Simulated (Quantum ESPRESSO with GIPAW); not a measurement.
# Reading a static ¹⁵N powder pattern: BN

BN in the trigonal space group R3m. Shieldings were computed by the GIPAW method with PBEsol in Quantum ESPRESSO, after the atoms had been relaxed in the given cell. The plot shows what the N site would give in a powder that doesn't spin, from the shielding tensor alone; couplings to other nuclei are left out, and 5.6 ppm of broadening is added. No reference line is used, so all values count from the isotropic shift.

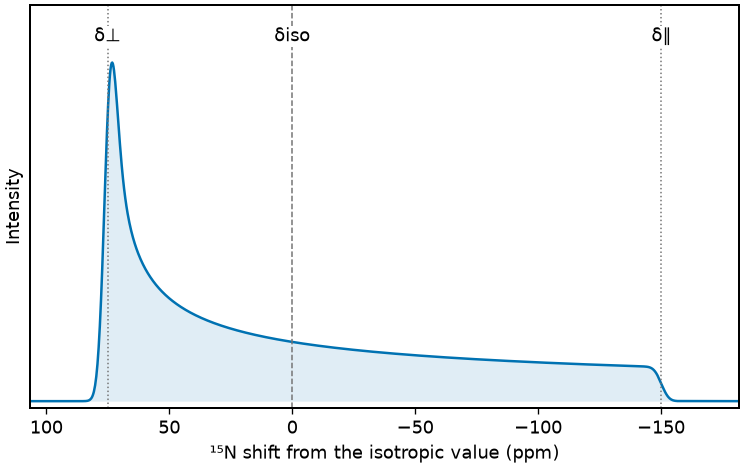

Each N atom has three B at 1.44 Å. Two of the three principal shifts coincide, so the pattern has one high edge at δ⊥ = 75.1 ppm, where the field lies across the unique axis, and runs out at δ∥ = −150.2 ppm, where it lies along it. Far more crystallites have the axis across the field than along it, which is why the edge at δ⊥ is the high one. The span is 225.3 ppm. Fast spinning at the magic angle would gather all this into one line at zero, the mean of the three. The most shielded direction (δ₃₃) stands at right angles to the plane of the three B neighbours. NMR of BN has been measured on another structure (P6₃/mmc).

Wall times in the study that this comes from, which may hold more runs than are used here (PBEsol, BN, 2 atoms, k-mesh 9×9×9, cutoff 55 Ry), all on 4 MPI ranks of Arm Neoverse V2, shared host:

| program | run | wall time |
| --- | --- | --- |
| Quantum ESPRESSO's pw.x | SCF | 5.8 s |
| Quantum ESPRESSO's gipaw.x | NMR shieldings | 47 s |

Each time is that of one step. Some steps read the files of earlier runs, which need not all be listed here.

[This study's Quantum ESPRESSO runs used a patched development version (8.0dev).]
